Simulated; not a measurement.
Consider NiCl2, space group R-3m.

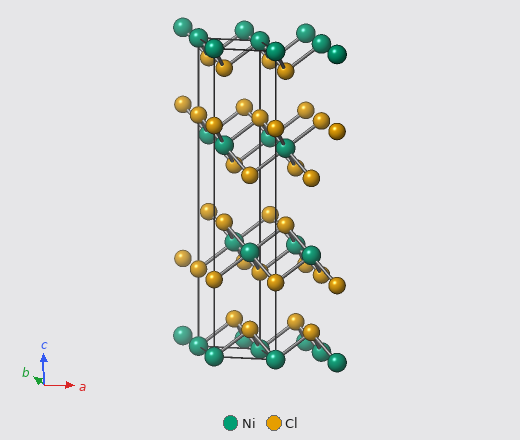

The structure (nickel teal, chlorine orange). Bonds to atoms that aren't drawn are left out. 2×2×1 conventional cells are drawn. Some periodic images of atoms are drawn too.

```cif
data_structure
_symmetry_space_group_name_H-M 'P 1'
_symmetry_Int_Tables_number 1
_cell_length_a 6.1297
_cell_length_b 6.1297
_cell_length_c 6.1297
_cell_angle_alpha 33.596
_cell_angle_beta 33.596
_cell_angle_gamma 33.596
_cell_volume 62.82
loop_
_atom_site_label
_atom_site_type_symbol
_atom_site_fract_x
_atom_site_fract_y
_atom_site_fract_z
_atom_site_occupancy
Ni1 Ni 0.00000 0.00000 0.00000 1
Cl2 Cl 0.25000 0.25000 0.25000 1
Cl3 Cl 0.75000 0.75000 0.75000 1
```

Method: PBEsol with U = 6 eV on Ni d; plane-wave spin-polarised DFT, collinear, PAW, self-consistent single point; PAW set soft_1. Run with cutoff 420 eV, 10×10×10 k-mesh, Fermi-Dirac occupations, smearing width 0.05 eV, initial order ferro +, supercell matrix ([1, 0, 0], [0, 1, 0], [0, 0, 1]), start orbitals atoms, PAW set soft 1, starting moments 2 0 0 μB. The run is spin-polarised. Functional: PBEsol with U = 6 eV on Ni d. The cell is a database entry; whether it is the phase that this substance takes at low temperature was not checked, so the results belong to this structure alone.

The database entry behind the starting cell differs from later determinations by our own check (an axis about 1.8 % long against later determinations), so it need not match the best structure at ambient conditions.

**Question.** Predict the site moment.

The site moments add up to 1.94 μB, near the cell's 2.00 μB; the rest lies between the atoms. Symmetry leaves 2 kinds of site among the 3 atoms, and equivalent atoms carry values of equal size. Of the site moment by atom, the largest in size is 1.69 μB, on Ni1.

Site moment by atom:

```tsv
atom	site moment (μB)
Ni1	1.69
Cl2	0.12
Cl3	0.12
```

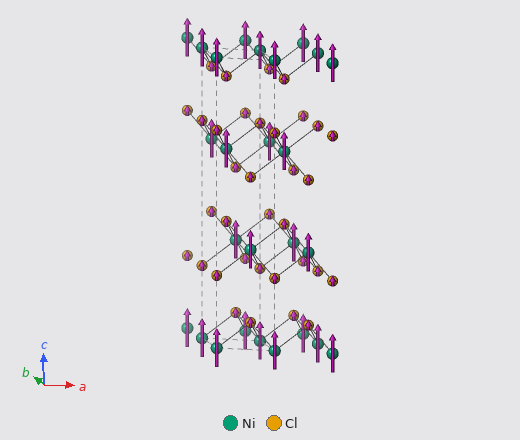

Site moment as arrows, the longest 1.69 μB. Up and down stand for the sign. Arrows give size and sign along the axis of quantisation, drawn up and down the page. Each arrow also spans its atom, so small moments look longer than they are.

Measured cost: 46 s on 4 threads of Arm Neoverse V1, shared host (SCF, PBEsol+U, spin-polarised, NiCl2, 3 atoms, k-mesh 10×10×10, cutoff 420 eV).

[Logs and program files are shortened in this print: banners, set-up blocks, solver, clock and traceback lines can be left out without a mark of their own.]

[Logs are printed without paths, hosts, clocks, repeated set-up lines and the standing remarks that a program may print on its own settings, such as how far it seeks lower states.]

[Hosts, paths, dates, database ids (printed as entryN), source tags and the programs' standing remarks are cut or masked in the printed files.]

[Where a cell is said to come from a database of computed structures, the database is the Materials Project.]
